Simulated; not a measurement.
# Geometry relaxation, with input and output: Si$_{2}$H$_{8}$SO

System: Si$_{2}$H$_{8}$SO.
Method: RKS PBE0-D4/def2-SVP.

The input holds or restrains some coordinates. Forces given for the steps count only the free coordinates. Figures and captions count atoms from 1; the log counts them from 0 in places.

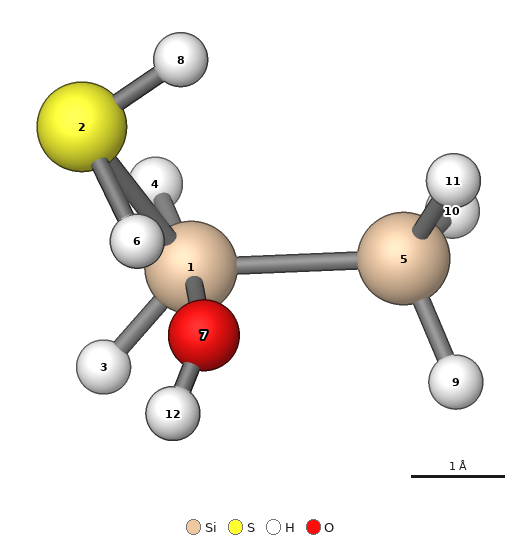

The structure as given in the input (ball-and-stick view, seen at a tilt; atoms are numbered from 1 in the order of the input).

Key numbers:

```csv
quantity,value
outcome,converged under the restraints of the input
total energy,−28744.5743 eV
mean-field energy,−28744.3220 eV
dispersion energy,−0.2523 eV
SCF solution under orbital rotations,stable
"largest force (length of the vector) at the end, held atoms and coordinates included",1.429 eV/Å
dipole moment,1.64 D
hardware,"4 threads of Arm Neoverse V1, 23 GiB of memory available, shared host"
wall time,11 s (CPU time 38 s)
peak memory,0.25 GiB
```

The input:
```yaml
crystal:
  periodic: [false, false, false]
  atoms:
    - {symbol: Si, position_ang: [-0.409000, -0.748700, 0.419800]}
    - {symbol: S, position_ang: [1.709800, -0.546600, 1.596200]}
    - {symbol: H, position_ang: [-0.534700, -2.169600, 0.086000]}
    - {symbol: H, position_ang: [-1.067400, -0.804100, 1.760900]}
    - {symbol: Si, position_ang: [-1.206000, 1.182800, -0.563700]}
    - {symbol: H, position_ang: [1.797000, -0.603300, 0.070000]}
    - {symbol: O, position_ang: [1.033700, -0.643800, -0.960400]}
    - {symbol: H, position_ang: [1.702600, 0.779100, 1.596700]}
    - {symbol: H, position_ang: [-1.564600, 0.939300, -1.962800]}
    - {symbol: H, position_ang: [-2.430900, 1.620400, 0.111000]}
    - {symbol: H, position_ang: [-0.269000, 2.314000, -0.545000]}
    - {symbol: H, position_ang: [1.238400, -1.319600, -1.608400]}
basis:
  gaussian: {orbitals: def2-SVP}
hamiltonian: {xc: pbe0, dispersion: d4}
relax: {f_tol: 0.04, max_steps: 150, escape_saddle: false, constraints: [{distance: [0, 6]}, {distance: [1, 5]}, {distance: [0, 1]}, {distance: [5, 6]}]}
```

Run as:
```bash
dft run in.yaml --threads 4 --pin off --events-out ev --progress --plain --max-ram 9574MiB
```

Output:
```
Functional definition: PBE0
  name "PBE0"
  cite "Adamo & Barone, J. Chem. Phys. 110, 6158 (1999) doi:10.1063/1.478522"
  cite "Perdew, Burke & Ernzerhof, Phys. Rev. Lett. 77, 3865 (1996) doi:10.1103/PhysRevLett.77.3865"
  parent pbe
  parameter a = 0.25
  parameter kappa = 0.804
  parameter beta = 0.06672455060314922
  exchange = (1 - a)*pbe_x(kappa = kappa, mu = beta*pi^2/3) + a*exact_x
  correlation = pbe_c(beta = beta)
1099 factors; integrals over basis functions are off by at most 6.0e-4 eV
mean field evaluation 1: about -28740.5275 eV, gradient 4.4e1 eV
mean field evaluation 2: about -28732.5948 eV, gradient 7.8e1 eV
mean field evaluation 4: about -28744.1165 eV, gradient 2.2e0 eV
mean field evaluation 8: about -28744.1290 eV, gradient 2.0e-2 eV
mean field -28744.12901861 eV, -1056.3272579636 hartree, gradient 6.2e-5 eV, S^2 0.000000; 0 other end points of the search recorded, 0 dependent functions left out
the calculation of the forces begins
reference -28744.12904678 eV, -1056.3272589988 hartree; 30, 30 occupied and 78, 78 virtual orbitals, 1099 factors
relax step   1: F+E_penalty+E_count = -28744.38231701 eV  Δ(F+E_penalty+E_count) = +0.000e0 eV  max|allowed force component| = 7.648e-1 eV/Å  Δτ_max = 0.0000 Å  (23 SCF iters, accepted)
  distance Si 0 - O 6 held at 1.999335 Å   reaction = -5.5492e-2 eV/Å
  distance S 1 - H 5 held at 1.529740 Å   reaction = -9.4431e-1 eV/Å
  distance Si 0 - S 1 held at 2.431887 Å   reaction = +6.4607e-1 eV/Å
  distance H 5 - O 6 held at 1.282962 Å   reaction = +7.9393e-1 eV/Å
these checks for a lower state are left out or cut short: starts, cluster_reference, orbital_swaps, neighbouring_geometries, increment
1099 factors; integrals over basis functions are off by at most 5.5e-4 eV
mean field evaluation 16: about -28744.2816 eV, gradient 1.4e-1 eV
mean field -28744.27827147 eV, -1056.3327429048 hartree, gradient 1.2e-5 eV, S^2 0.000000; 0 other end points of the search recorded, 0 dependent functions left out
the calculation of the forces begins
reference -28744.27829998 eV, -1056.3327439527 hartree; 30, 30 occupied and 78, 78 virtual orbitals, 1099 factors
relax step   2: F+E_penalty+E_count = -28744.53041270 eV  Δ(F+E_penalty+E_count) = -1.481e-1 eV  max|allowed force component| = 3.201e-1 eV/Å  Δτ_max = 0.1945 Å  (27 SCF iters, accepted)
  distance Si 0 - O 6 held at 1.999335 Å   reaction = -1.5890e-1 eV/Å
  distance S 1 - H 5 held at 1.529740 Å   reaction = -8.7545e-1 eV/Å
  distance Si 0 - S 1 held at 2.431887 Å   reaction = -9.4572e-2 eV/Å
  distance H 5 - O 6 held at 1.282962 Å   reaction = +7.8861e-1 eV/Å
these checks for a lower state are left out or cut short: starts, cluster_reference, orbital_swaps, neighbouring_geometries, increment
1099 factors; integrals over basis functions are off by at most 5.7e-4 eV
mean field -28744.31195682 eV, -1056.3339808186 hartree, gradient 5.2e-5 eV, S^2 0.000000; 0 other end points of the search recorded, 0 dependent functions left out
the calculation of the forces begins
reference -28744.31198532 eV, -1056.3339818661 hartree; 30, 30 occupied and 78, 78 virtual orbitals, 1099 factors
relax step   3: F+E_penalty+E_count = -28744.56386288 eV  Δ(F+E_penalty+E_count) = -3.345e-2 eV  max|allowed force component| = 1.289e-1 eV/Å  Δτ_max = 0.0900 Å  (23 SCF iters, accepted)
  distance Si 0 - O 6 held at 1.999335 Å   reaction = -1.3363e-1 eV/Å
  distance S 1 - H 5 held at 1.529740 Å   reaction = -8.9379e-1 eV/Å
  distance Si 0 - S 1 held at 2.431887 Å   reaction = +3.8749e-2 eV/Å
  distance H 5 - O 6 held at 1.282962 Å   reaction = +6.5291e-1 eV/Å
these checks for a lower state are left out or cut short: starts, cluster_reference, orbital_swaps, neighbouring_geometries, increment
1099 factors; integrals over basis functions are off by at most 5.5e-4 eV
mean field -28744.32095958 eV, -1056.3343116641 hartree, gradient 6.3e-5 eV, S^2 0.000000; 0 other end points of the search recorded, 0 dependent functions left out
the calculation of the forces begins
reference -28744.32098823 eV, -1056.3343127169 hartree; 30, 30 occupied and 78, 78 virtual orbitals, 1099 factors
relax step   4: F+E_penalty+E_count = -28744.57331401 eV  Δ(F+E_penalty+E_count) = -9.451e-3 eV  max|allowed force component| = 1.150e-1 eV/Å  Δτ_max = 0.1401 Å  (24 SCF iters, accepted)
  distance Si 0 - O 6 held at 1.999335 Å   reaction = -3.8560e-2 eV/Å
  distance S 1 - H 5 held at 1.529740 Å   reaction = -9.0531e-1 eV/Å
  distance Si 0 - S 1 held at 2.431887 Å   reaction = +1.6106e-2 eV/Å
  distance H 5 - O 6 held at 1.282962 Å   reaction = +6.0282e-1 eV/Å
these checks for a lower state are left out or cut short: starts, cluster_reference, orbital_swaps, neighbouring_geometries, increment
1099 factors; integrals over basis functions are off by at most 5.4e-4 eV
mean field evaluation 32: about -28744.3237 eV, gradient 7.6e-1 eV
mean field -28744.32170170 eV, -1056.3343389363 hartree, gradient 5.3e-5 eV, S^2 0.000000; 0 other end points of the search recorded, 0 dependent functions left out
the calculation of the forces begins
reference -28744.32173031 eV, -1056.3343399879 hartree; 30, 30 occupied and 78, 78 virtual orbitals, 1099 factors
relax step   5: F+E_penalty+E_count = -28744.57405595 eV  Δ(F+E_penalty+E_count) = -7.419e-4 eV  max|allowed force component| = 5.307e-2 eV/Å  Δτ_max = 0.0218 Å  (24 SCF iters, accepted)
  distance Si 0 - O 6 held at 1.999335 Å   reaction = -1.8529e-2 eV/Å
  distance S 1 - H 5 held at 1.529740 Å   reaction = -9.0281e-1 eV/Å
  distance Si 0 - S 1 held at 2.431887 Å   reaction = +2.7073e-3 eV/Å
  distance H 5 - O 6 held at 1.282962 Å   reaction = +6.2852e-1 eV/Å
these checks for a lower state are left out or cut short: starts, cluster_reference, orbital_swaps, neighbouring_geometries, increment
1099 factors; integrals over basis functions are off by at most 5.4e-4 eV
mean field -28744.32200023 eV, -1056.3343499073 hartree, gradient 7.6e-6 eV, S^2 0.000000; 0 other end points of the search recorded, 0 dependent functions left out
the calculation of the forces begins
reference -28744.32202886 eV, -1056.3343509592 hartree; 30, 30 occupied and 78, 78 virtual orbitals, 1099 factors
relax step   6: F+E_penalty+E_count = -28744.57427394 eV  Δ(F+E_penalty+E_count) = -2.180e-4 eV  max|allowed force component| = 8.773e-3 eV/Å  Δτ_max = 0.0049 Å  (22 SCF iters, accepted)
```

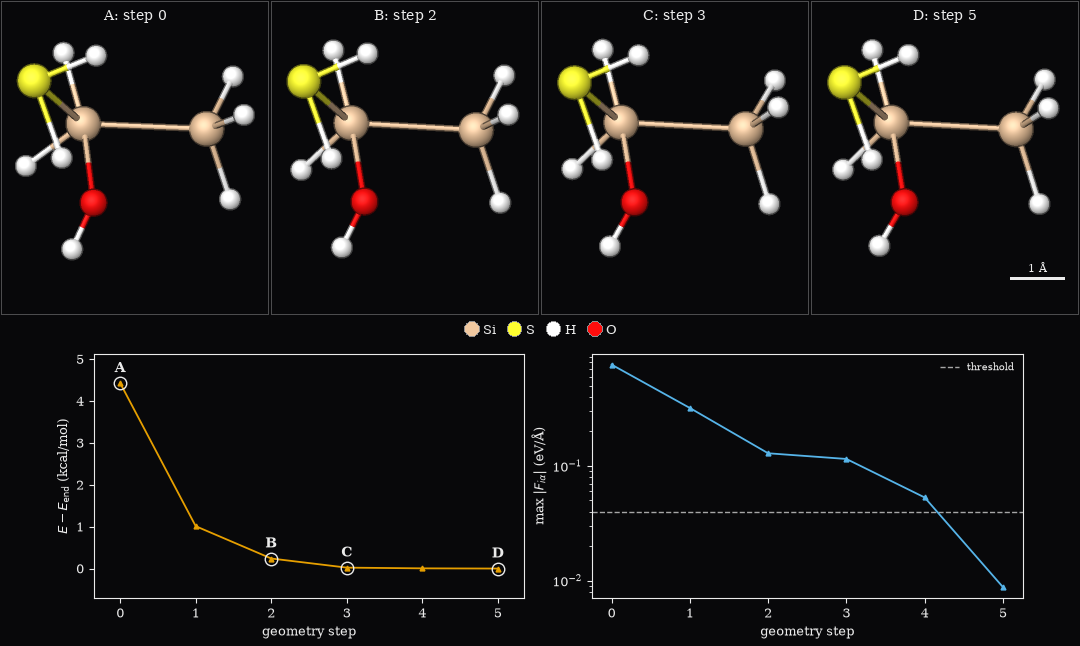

Frames of the restrained relaxation (ball-and-stick view, seen at a tilt) above the curves, on which the letters mark them (the first geometry is step 0 here and step 1 in the log).

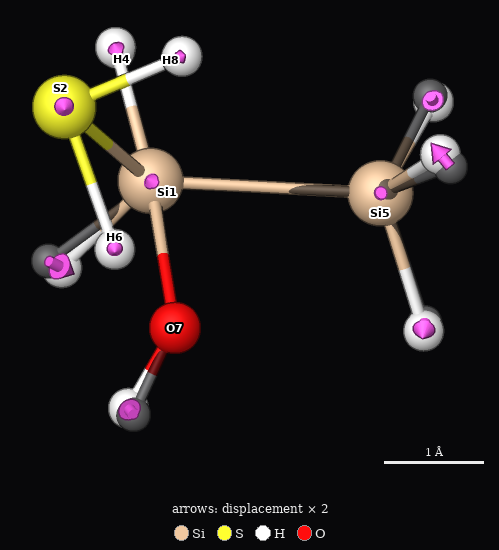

Start (faint) and end (solid) with the displacements as pink arrows, magnified 2 times (ball-and-stick view, seen at a tilt). The two geometries are laid on each other by the best rigid fit. After 5 geometry steps the energy has fallen by 4.43 kcal/mol. The largest force component goes from 0.76 to 0.0088 eV/Å. The largest move after the best rigid fit is that of H3, 0.21 Å. By element the largest moves are H 0.21 Å, S 0.10 Å, Si 0.07 Å, O 0.04 Å. Among the contacts that change: Si1–H3 1.465 → 1.499 Å, Si1–Si5 2.309 → 2.343 Å, Si5–H10 1.465 → 1.497 Å, S2–H8 1.326 → 1.352 Å. Among the angles that change: H3–Si1–Si5 133.2° → 120.6°, Si1–O7–H12 125.7° → 114.5°, S2–Si1–H3 105.4° → 116.4°. (Atoms are counted from 1 in the order of the input.)

```
  distance Si 0 - O 6 held at 1.999335 Å   reaction = -1.8756e-2 eV/Å
  distance S 1 - H 5 held at 1.529740 Å   reaction = -9.0307e-1 eV/Å
  distance Si 0 - S 1 held at 2.431887 Å   reaction = +1.0567e-3 eV/Å
  distance H 5 - O 6 held at 1.282962 Å   reaction = +6.1802e-1 eV/Å
1099 factors; integrals over basis functions are off by at most 5.4e-4 eV
mean field -28744.32200023 eV, -1056.3343499073 hartree, gradient 7.6e-6 eV, S^2 0.000000; 1 other end points of the search recorded, 0 dependent functions left out
the calculation of the forces begins
reference -28744.32202886 eV, -1056.3343509592 hartree; 30, 30 occupied and 78, 78 virtual orbitals, 1099 factors
Total energy: -28744.57430256 eV, -1056.3436218470 hartree
Atom 0 at    -0.345768    -0.751787     0.459310 Å, force    -0.012043     0.007572     0.020217 eV/Å
Atom 1 at     1.806386    -0.518589     1.567429 Å, force    -0.028636     0.040739     0.900946 eV/Å
Atom 2 at    -0.695500    -2.124065    -0.033333 Å, force     0.000832    -0.000763    -0.002619 eV/Å
Atom 3 at    -1.014662    -0.786161     1.818539 Å, force    -0.000179    -0.003009    -0.002657 eV/Å
Atom 4 at    -1.249738     1.151307    -0.566446 Å, force    -0.002816     0.002606    -0.004658 eV/Å
Atom 5 at     1.861221    -0.590980     0.040387 Å, force    -0.355273    -0.053446    -1.383091 eV/Å
Atom 6 at     1.056754    -0.612939    -0.958784 Å, force     0.397546     0.010461     0.470168 eV/Å
Atom 7 at     1.716117     0.830230     1.592438 Å, force    -0.001542    -0.000354     0.001131 eV/Å
Atom 8 at    -1.445598     0.934440    -2.032629 Å, force     0.000135    -0.000394     0.003092 eV/Å
Atom 9 at    -2.547363     1.588139     0.039537 Å, force     0.001425    -0.000754    -0.000414 eV/Å
Atom 10 at    -0.263637     2.266902    -0.390711 Å, force    -0.001605     0.001429    -0.000280 eV/Å
Atom 11 at     1.121687    -1.386598    -1.535436 Å, force     0.002157    -0.004086    -0.001835 eV/Å
Dipole moment:     0.277742    -0.118046    -0.161776 e Å
```

Trajectory as extended XYZ (Å, eV, eV/Å), 6 frames, from step=1 to step=6:
```
12
Properties=species:S:1:pos:R:3:forces:R:3 step=1 energy=-28744.38232
Si   -0.4090   -0.7487    0.4198    0.9765  -0.1637   0.5986
S     1.7098   -0.5466    1.5962   -0.0664  -0.5542   0.7584
H    -0.5347   -2.1696    0.0860   -0.3983  -0.5543  -0.3719
H    -1.0674   -0.8041    1.7609   -0.3815   0.1793   0.2634
Si   -1.2060    1.1828   -0.5637   -0.2571  -0.1800  -0.0959
H     1.7970   -0.6033    0.0700   -0.3164  -0.1681  -1.4924
O     1.0337   -0.6438   -0.9604    0.6695   0.7928   0.6116
H     1.7026    0.7791    1.5967   -0.0242   0.7413   0.0706
H    -1.5646    0.9393   -1.9628   -0.0714  -0.1404  -0.6138
H    -2.4309    1.6204    0.1110   -0.5097   0.2199   0.3359
H    -0.2690    2.3140   -0.5450    0.4924   0.2542   0.1213
H     1.2384   -1.3196   -1.6084   -0.1134  -0.4268  -0.1860
12
Properties=species:S:1:pos:R:3:forces:R:3 step=2 energy=-28744.53041
Si   -0.3390   -0.7640    0.4595   -0.3982  -0.0945  -0.1609
S     1.8005   -0.5204    1.5897   -0.2447  -0.2668   0.9097
H    -0.6978   -2.1554   -0.0191    0.1670   0.2361   0.0811
H    -1.1175   -0.7363    1.7644    0.2735  -0.1258   0.1368
Si   -1.2564    1.1315   -0.5721    0.2253  -0.0830   0.0853
H     1.8645   -0.5969    0.0632   -0.3591   0.0669  -1.5073
O     1.0726   -0.5943   -0.9462    0.6437  -0.0369   0.5314
H     1.7132    0.8206    1.6237   -0.0232   0.2118  -0.0238
H    -1.5745    0.8951   -2.0068   -0.0046  -0.0012  -0.1358
H    -2.4761    1.6249    0.1280   -0.1086   0.0525   0.0300
H    -0.2013    2.1902   -0.4850   -0.0331   0.0973  -0.0299
H     1.2118   -1.2950   -1.5990   -0.1379  -0.0566   0.0834
12
Properties=species:S:1:pos:R:3:forces:R:3 step=3 energy=-28744.56386
Si   -0.3527   -0.7596    0.4505   -0.0541  -0.1356   0.0838
S     1.7829   -0.5304    1.5908   -0.0904  -0.0477   0.8687
H    -0.6710   -2.1518   -0.0254    0.0040   0.1213   0.0170
H    -1.0509   -0.7818    1.8043    0.0612  -0.0069  -0.0996
Si   -1.2506    1.1485   -0.5809    0.0395  -0.0057   0.0760
H     1.8616   -0.5898    0.0643   -0.3488  -0.0220  -1.4137
O     1.0702   -0.6049   -0.9455    0.5067   0.0436   0.4119
H     1.6862    0.8147    1.6249    0.0030   0.0843   0.0079
H    -1.5656    0.9145   -2.0231    0.0212  -0.0181  -0.0120
H    -2.4822    1.6364    0.1162   -0.0218   0.0116  -0.0286
H    -0.2170    2.2326   -0.4982   -0.0263  -0.0113  -0.0029
H     1.1891   -1.3285   -1.5776   -0.0943  -0.0133   0.0915
12
Properties=species:S:1:pos:R:3:forces:R:3 step=4 energy=-28744.57331
Si   -0.3476   -0.7561    0.4617   -0.0116   0.0431   0.0428
S     1.8074   -0.5188    1.5635   -0.0351   0.0537   0.8924
H    -0.6931   -2.1352   -0.0168    0.0042   0.0235  -0.0107
H    -1.0176   -0.7770    1.8218    0.0139  -0.0187  -0.0071
Si   -1.2475    1.1530   -0.5614   -0.0203  -0.0747  -0.1150
H     1.8608   -0.5906    0.0364   -0.3622  -0.0736  -1.3750
O     1.0520   -0.6156   -0.9592    0.3993  -0.0173   0.4323
H     1.7185    0.8305    1.5864   -0.0054  -0.0112   0.0064
H    -1.4282    0.9394   -2.0337    0.0111   0.0138   0.0595
H    -2.5555    1.5824    0.0241   -0.0071   0.0098   0.0271
H    -0.2664    2.2687   -0.3739    0.0154   0.0230   0.0114
H     1.1172   -1.3807   -1.5486   -0.0021   0.0285   0.0360
12
Properties=species:S:1:pos:R:3:forces:R:3 step=5 energy=-28744.57406
Si   -0.3466   -0.7498    0.4610    0.0009  -0.0541   0.0072
S     1.8063   -0.5169    1.5676   -0.0357   0.0433   0.9050
H    -0.6956   -2.1218   -0.0338   -0.0047   0.0001   0.0063
H    -1.0161   -0.7871    1.8199    0.0014   0.0076  -0.0029
Si   -1.2493    1.1487   -0.5680   -0.0129   0.0316  -0.0085
H     1.8620   -0.5919    0.0408   -0.3634  -0.0530  -1.3851
O     1.0561   -0.6147   -0.9572    0.4157   0.0398   0.4726
H     1.7150    0.8318    1.5908    0.0024   0.0026   0.0012
H    -1.4474    0.9378   -2.0353    0.0056  -0.0084   0.0155
H    -2.5447    1.5864    0.0410   -0.0075   0.0016  -0.0018
H    -0.2622    2.2625   -0.3891    0.0029   0.0094  -0.0037
H     1.1224   -1.3852   -1.5374   -0.0049  -0.0205  -0.0059
12
Properties=species:S:1:pos:R:3:forces:R:3 step=6 energy=-28744.57427
Si   -0.3458   -0.7518    0.4593   -0.0120   0.0076   0.0202
S     1.8064   -0.5186    1.5674   -0.0286   0.0407   0.9009
H    -0.6955   -2.1241   -0.0333    0.0008  -0.0008  -0.0026
H    -1.0147   -0.7862    1.8185   -0.0002  -0.0030  -0.0027
Si   -1.2497    1.1513   -0.5664   -0.0028   0.0026  -0.0047
H     1.8612   -0.5910    0.0404   -0.3553  -0.0534  -1.3831
O     1.0568   -0.6129   -0.9588    0.3975   0.0105   0.4702
H     1.7161    0.8302    1.5924   -0.0015  -0.0004   0.0011
H    -1.4456    0.9344   -2.0326    0.0001  -0.0004   0.0031
H    -2.5474    1.5881    0.0395    0.0014  -0.0008  -0.0004
H    -0.2636    2.2669   -0.3907   -0.0016   0.0014  -0.0003
H     1.1217   -1.3866   -1.5354    0.0022  -0.0041  -0.0018
```
